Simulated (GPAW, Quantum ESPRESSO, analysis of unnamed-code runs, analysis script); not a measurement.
# Ge_Al in AlP (F-43m): levels and formation energies (Quantum ESPRESSO)

At which Fermi levels does Ge_Al in AlP (F-43m) change its charge? Model: a cell of 54 host atoms with 1 Al taken out and 1 Ge put in.

Program: Quantum ESPRESSO 7.5. Level of theory: Quantum ESPRESSO plane-wave DFT, PBEsol, GBRV 1.5 PBEsol potentials. Results are calculated unless marked as measured.

## Step 1: The structure

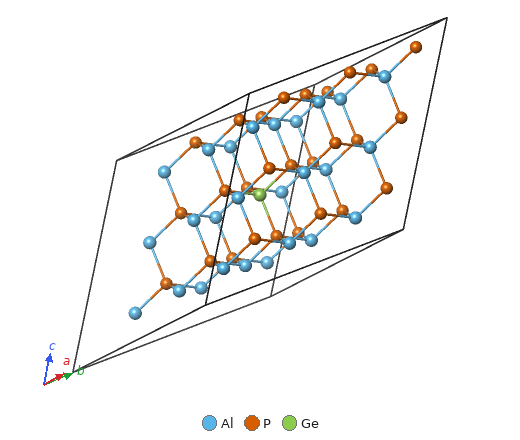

The starting structure, seen from a free direction (aluminium blue, phosphorus orange, germanium green).

The cell holds 54 atoms: 26 Al, 27 P and 1 Ge. Cell: a = 11.598 Å, b = 11.598 Å, c = 11.598 Å, α = 60.0°, β = 60.0°, γ = 60.0°. It derives from AlP (space group F-43m). Nearest the centre at fractional (0.333, 0.667, 0.667): Ge35 at 0.00 Å, P30 at 2.37 Å, P34 at 2.37 Å, P18 at 2.37 Å, P36 at 2.37 Å, Al47 at 3.87 Å, Al51 at 3.87 Å, Al53 at 3.87 Å.

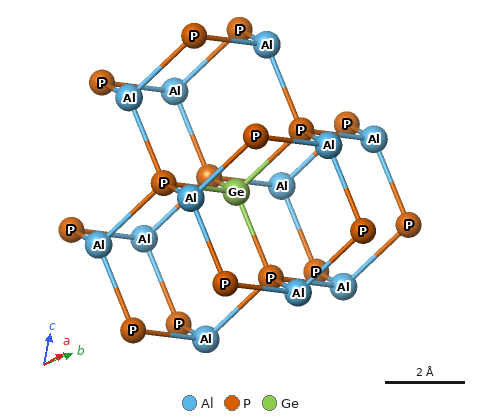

The atoms within 5 Å of the centre.

Coordinates:

```xyz
54
Lattice="0.0000 8.2014 8.2014 8.2014 0.0000 8.2014 8.2014 8.2014 0.0000" Properties=species:S:1:pos:R:3 pbc="T T T"
Al    0.0000    0.0000    0.0000
P     1.3669    1.3669    1.3669
Al    2.7338    2.7338    0.0000
P     4.1007    4.1007    1.3669
Al    5.4676    5.4676    0.0000
P     6.8345    6.8345    1.3669
Al    2.7338    0.0000    2.7338
P     4.1007    1.3669    4.1007
Al    5.4676    2.7338    2.7338
P     6.8345    4.1007    4.1007
Al    8.2014    5.4676    2.7338
P     9.5683    6.8345    4.1007
Al    5.4676    0.0000    5.4676
P     6.8345    1.3669    6.8345
Al    8.2014    2.7338    5.4676
P     9.5683    4.1007    6.8345
Al   10.9352    5.4676    5.4676
P    12.3020    6.8345    6.8345
Al    0.0000    2.7338    2.7338
P     1.3669    4.1007    4.1007
Al    2.7338    5.4676    2.7338
P     4.1007    6.8345    4.1007
Al    5.4676    8.2014    2.7338
P     6.8345    9.5683    4.1007
Al    2.7338    2.7338    5.4676
P     4.1007    4.1007    6.8345
Al    5.4676    5.4676    5.4676
P     6.8345    6.8345    6.8345
Al    8.2014    8.2014    5.4676
P     9.5683    9.5683    6.8345
Al    5.4676    2.7338    8.2014
P     6.8345    4.1007    9.5683
Al    8.2014    5.4676    8.2014
P     9.5683    6.8345    9.5683
Ge   10.9352    8.2014    8.2014
P    12.3020    9.5683    9.5683
Al    0.0000    5.4676    5.4676
P     1.3669    6.8345    6.8345
Al    2.7338    8.2014    5.4676
P     4.1007    9.5683    6.8345
Al    5.4676   10.9352    5.4676
P     6.8345   12.3020    6.8345
Al    2.7338    5.4676    8.2014
P     4.1007    6.8345    9.5683
Al    5.4676    8.2014    8.2014
P     6.8345    9.5683    9.5683
Al    8.2014   10.9352    8.2014
P     9.5683   12.3020    9.5683
Al    5.4676    5.4676   10.9352
P     6.8345    6.8345   12.3020
Al    8.2014    8.2014   10.9352
P     9.5683    9.5683   12.3020
Al   10.9352   10.9352   10.9352
P    12.3020   12.3020   12.3020
```

The host's dielectric constants go in as inputs: 8.58 for the electrons alone, 10.80 with the ions, from a response run on this crystal (DFPT, PBEsol, ph.x of Quantum ESPRESSO) at that run's own cell.

The cell's shortest repeat is 11.6 Å.

## Step 2: Quantum ESPRESSO: the charge states

Each charge needs its own total energy at its own relaxed structure. The first state starts from small random displacements of the atoms near the defect, and the others from the structure of a charge already relaxed. A uniform background keeps charged cells neutral.

Method: Quantum ESPRESSO plane-wave DFT, PBEsol, GBRV 1.5 PBEsol potentials. One state in full; the table below says how the others differ.

pw.in

```
&CONTROL
  calculation = 'relax'
  prefix = 'pwscf'
  outdir = './tmp'
  pseudo_dir = './pseudo'
  tprnfor = .true.
  disk_io = 'low'
  nstep = 70
  forc_conv_thr = 0.00097
  etot_conv_thr = 0.0001
/
&SYSTEM
  ibrav = 0
  nat = 54
  ntyp = 3
  ecutwfc = 40
  ecutrho = 324
  nbnd = 117
  occupations = 'fixed'
  tot_charge = 1
  nosym = .true.
/
&ELECTRONS
  conv_thr = 5d-08
  electron_maxstep = 100
  mixing_beta = 0.5
/
&IONS
  ion_dynamics = 'bfgs'
/
ATOMIC_SPECIES
Al    26.9815 al_pbesol_v1.uspp.F.UPF
P     30.9738 p_pbesol_v1.5.uspp.F.UPF
Ge    72.6300 ge_pbesol_v1.4.uspp.F.UPF
CELL_PARAMETERS angstrom
   0.0000000000    8.2013631476    8.2013631476
   8.2013631476    0.0000000000    8.2013631476
   8.2013631476    8.2013631476    0.0000000000
ATOMIC_POSITIONS crystal
Al     0.0000000000    0.0000000000    0.0000000000
P      0.0833333334    0.0833333334    0.0833333334
[... 14 atom lines left out ...]
Al     0.0000000000    0.6666666667    0.6666666667
P      0.0795700087    0.7521402304    0.7478868698
[... 4 atom lines left out ...]
Al     0.3333333333    0.0000000000    0.6666666667
[... 5 atom lines left out ...]
Al     0.3333333333    0.3333333333    0.6666666667
P      0.4216801486    0.4134876898    0.7494322419
[... 2 atom lines left out ...]
Al     0.3333333333    0.6666666667    0.3333333333
P      0.4188414417    0.7532268924    0.4158940972
Ge     0.3381750364    0.6660432316    0.6660475393
P      0.4182519334    0.7521058798    0.7447333297
[... 10 atom lines left out ...]
Al     0.6666666667    0.3333333333    0.6666666667
[... 3 atom lines left out ...]
Al     0.6666666667    0.6666666667    0.3333333333
[... 1 atom line left out ...]
Al     0.6666666667    0.6666666667    0.6666666667
P      0.7500000000    0.7500000000    0.7500000000
K_POINTS crystal
1
0.25 0.25 0.25 1.0
```

pp_potential.in

```
&INPUTPP
  prefix = 'pwscf'
  outdir = './tmp'
  filplot = 'potential.dat'
  plot_num = 11
/
&PLOT
  nfile = 1
  filepp(1) = 'potential.dat'
  iflag = 3
  output_format = 6
  fileout = 'potential.cube'
/
```

Run with:

```sh
OMP_NUM_THREADS=1 mpirun -n 8 pw.x -in pw.in > pw.out
OMP_NUM_THREADS=1 mpirun -n 8 pp.x -in pp_potential.in > pp_potential.out
```

The log of the run:

```text
[shortened: banners, details of potentials and solvers, and blank lines are left out]
     bravais-lattice index     =            0
     lattice parameter (alat)  =      21.9179  a.u.
     unit-cell volume          =    7445.3432 (a.u.)^3
     number of atoms/cell      =           54
     number of atomic types    =            3
     number of electrons       =       226.00
     number of Kohn-Sham states=          117
     kinetic-energy cutoff     =      40.0000  Ry
     charge density cutoff     =     324.0000  Ry
     scf convergence threshold =      5.0E-08
     mixing beta               =       0.5000
     number of iterations used =            8  plain     mixing
     energy convergence thresh.=      1.0E-04
     force convergence thresh. =      9.7E-04
     Exchange-correlation= SLA  PW   PSX  PSC
                           (   1   4  10   8   0   0   0)
     nstep                     =           70
     crystal axes: (cart. coord. in units of alat)
               a(1) = (   0.000000   0.707107   0.707107 )
               a(2) = (   0.707107   0.000000   0.707107 )
               a(3) = (   0.707107   0.707107   0.000000 )
     PseudoPot. # 1 for Al read from file:
     al_pbesol_v1.uspp.F.UPF
     Pseudo is Ultrasoft + core correction, Zval =  3.0
[...]
PseudoPot. # 2 for P  read from file:
     p_pbesol_v1.5.uspp.F.UPF
     Pseudo is Ultrasoft + core correction, Zval =  5.0
[...]
PseudoPot. # 3 for Ge read from file:
     ge_pbesol_v1.4.uspp.F.UPF
     Pseudo is Ultrasoft + core correction, Zval = 14.0
[...]
atomic species   valence    mass     pseudopotential
[...]
Total force =     0.004169     Total SCF correction =     0.000026
[...]
number of scf cycles    =   7
     number of bfgs steps    =   6
     energy             old  =    -806.6451877465 Ry
     energy             new  =    -806.6453123499 Ry
     CASE: energy            _new < energy            _old
     new trust radius        =       0.0034846709 bohr
[...]
ATOMIC_POSITIONS (crystal)
Al              -0.0004983822        0.0003241367        0.0004974619
[...]
Self-consistent Calculation
     iteration #  1     ecut=    40.00 Ry     beta= 0.50
     total energy              =    -806.64533442 Ry
     estimated scf accuracy    <       0.00000413 Ry
     iteration #  2     ecut=    40.00 Ry     beta= 0.50
[...]
total energy              =    -806.64533558 Ry
     estimated scf accuracy    <          2.8E-09 Ry
     iteration #  7     ecut=    40.00 Ry     beta= 0.50
[...]
k = 0.1768 0.1768 0.1768 ( 31782 PWs)   bands (ev):
   -19.5790 -19.5716 -19.5713 -19.5440 -19.5439  -6.8105  -6.1182  -5.7151
[...]
highest occupied, lowest unoccupied level (ev):     4.9756    6.5705
!    total energy              =    -806.64533558 Ry
     estimated scf accuracy    <          1.2E-10 Ry
[...]
convergence has been achieved in   7 iterations
     Forces acting on atoms (cartesian axes, Ry/au):
     atom    1 type  1   force =     0.00029200   -0.00028389    0.00016003
[...]
Total force =     0.003736     Total SCF correction =     0.000019
[...]
bfgs converged in   8 scf cycles and   7 bfgs steps
[...]
End of BFGS Geometry Optimization
     Final energy             =    -806.6453355835 Ry
[...]
ATOMIC_POSITIONS (crystal)
Al              -0.0004983822        0.0003241367        0.0004974619
[...]
JOB DONE.
```

The job ended after 7.5 min (8 MPI ranks of Arm Neoverse V1, shared host; peak memory 4 GiB; 60 min of CPU time).

The runs, on 8 MPI ranks of Arm Neoverse V1, shared host:

```tsv
charge	moment held (μB)	k-points	occupations	outcome	force calls	largest force component (eV/Å)	time
+1	no spin	one point at (¼, ¼, ¼)	fixed	converged	8	0.020	7.5 min
+1	no spin	2×2×2 shifted by half a step	fixed	converged	1	0.080	3.1 min
0	1	one point at (¼, ¼, ¼)	fixed	converged	11	0.022	18 min
0	1	2×2×2 shifted by half a step	fixed	converged	1	0.22	6.8 min
```

## Step 3: Corrections and levels

A charged cell interacts with its periodic copies and the background. The energy of a point charge, screened by the host's static dielectric constant, removes the leading part. The potential at far atoms (Gaussian weight of 0.7 Å), less the host's and less the model's, gives a shift, which enters times the charge.

The host is the defect-free supercell at the same k-points; band edges come from the unit cell, dense mesh. Chemical potentials: Al (fcc), Ge (diamond) and P (black phosphorus), in the same program.

Quantum ESPRESSO, by state, in eV:

```tsv
charge	moment (μB)	energy over the host, electrons at the valence top	point-charge term	shift at far sites	its spread	correction
+1	0	-2809.79	0.186	0.059	0.014	0.246
0	1	-2808.06	0.000	0.104	0.033	0.000
```

Potentials at atomic sites for charge +1, some of the atoms:

```tsv
atom	distance from the model charge, at the starting site (Å)	potential less the host's (eV)	point-charge model (eV)
P18	2.343	-0.259	-0.210
P36	2.364	-0.263	-0.206
Al31	3.879	0.055	-0.010
Al29	3.882	0.053	-0.010
Al51	3.887	0.059	-0.010
Al47	3.889	0.060	-0.010
P28	4.537	0.092	0.028
P16	4.540	0.093	0.028
P46	4.543	0.095	0.028
P22	4.546	0.094	0.028
Al7	5.476	0.148	0.063
Al3	5.476	0.148	0.063
P32	5.955	0.093	0.052
P20	5.958	0.088	0.052
Al9	6.692	0.134	0.063
Al19	6.695	0.130	0.063
P10	7.102	0.141	0.065
P2	7.102	0.144	0.077
```

Levels between the charges obtained, the lowest state of each, in eV from the valence top:

```tsv
level	corrected	uncorrected
(+1/0)	1.480	1.726
```

Limit set by the element alone; other compounds of these elements are not counted. Chemical potentials from the elements' reference states: Al 0.00 eV, P -1.14 eV, Ge 0.00 eV. Formation energy by charge state (Al-rich; gap 1.45 eV):

```tsv
charge	at valence top (eV)	at conduction bottom (eV)	correction included (eV)
+1	0.38	1.83	0.25
0	1.86	1.86	0.00
```

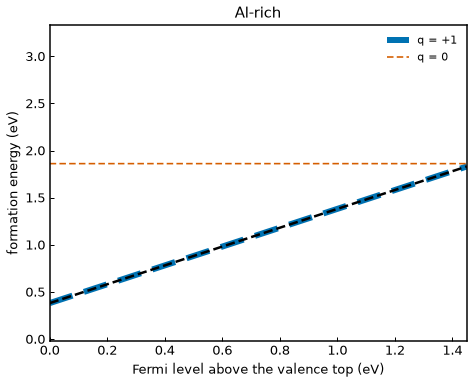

Formation energy against Fermi level; the thick line follows the lowest charge state.

Limit set by the element alone; other compounds of these elements are not counted. Chemical potentials from the elements' reference states: P 0.00 eV, Al -1.14 eV, Ge 0.00 eV. Formation energy by charge state (P-rich; gap 1.45 eV):

```tsv
charge	at valence top (eV)	at conduction bottom (eV)	correction included (eV)
+1	-0.76	0.69	0.25
0	0.72	0.72	0.00
```

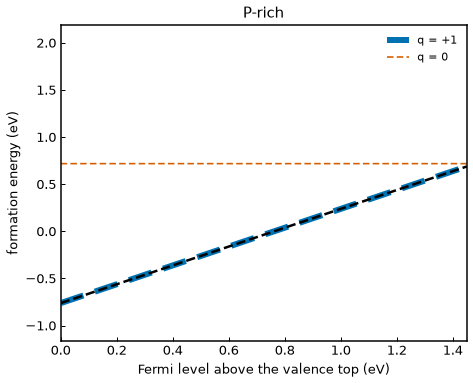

Formation energy against Fermi level; the thick line follows the lowest charge state.

## Step 4: Outcome

```json
{
 "gap of the host": "1.45 eV",
 "formation energy at charge plus 1, Fermi level at the valence top, the exchanged atoms from their elements": "0.38 eV"
}
```

With Quantum ESPRESSO, Ge_Al has no stable level inside the gap between charges 0 and +1, with (+1/0) at 1.48 (just past the conduction bottom) eV from the valence top, in a gap of 1.45 eV (charges 0 to +1 were run). The largest correction, 0.246 eV at charge +1, is 0.186 eV from the point charge and 0.059 eV from the shift. Of the steps between neighbouring charges, (+1/0) (1.48 eV) lies outside the gap. Where such a step puts a carrier into a host band, it costs more at these k-points than at the band edge (no band-filling term is applied), and its value means little; where the carrier stays bound, the too small gap or a large relaxation puts the step outside. (+1/0) lies within 0.15 eV of a band edge, inside the error of the method. At the relaxations' single k-point the defect-free supercell missed the unit cell's energy by 0.09 eV an atom, so the energies were taken again on a 2×2×2 mesh, where forces reach 0.22 eV/Å: the structures are not quite minima there. Under P-rich conditions the lowest formation energy of the charges run is negative for Fermi levels from 0.00 to 0.76 eV. The foreign element is taken from its own standard phase; compounds that it forms with the host's elements would lower its chemical potential, for oxides and fluorides by several eV, and raise these energies as much. What this leaves open: PBEsol makes the gap too small and tends to spread out bound carriers; force components of up to 0.22 eV/Å remain in a run at the final settings.

[Logs are printed without paths, hosts, clocks, repeated set-up lines and the standing remarks that a program may print on its own settings, such as how far it seeks lower states.]

[Hosts, paths, dates, database ids (printed as entryN), source tags and the programs' standing remarks are cut or masked in the printed files.]

[Where a table of states has a column of steps, it counts the stored structures, which are thinned; the runs took as many ionic steps or more.]

[For some hosts the program warned that the k-mesh of the response run may be too coarse for force constants and the static dielectric constant; such warnings are not shown here.]
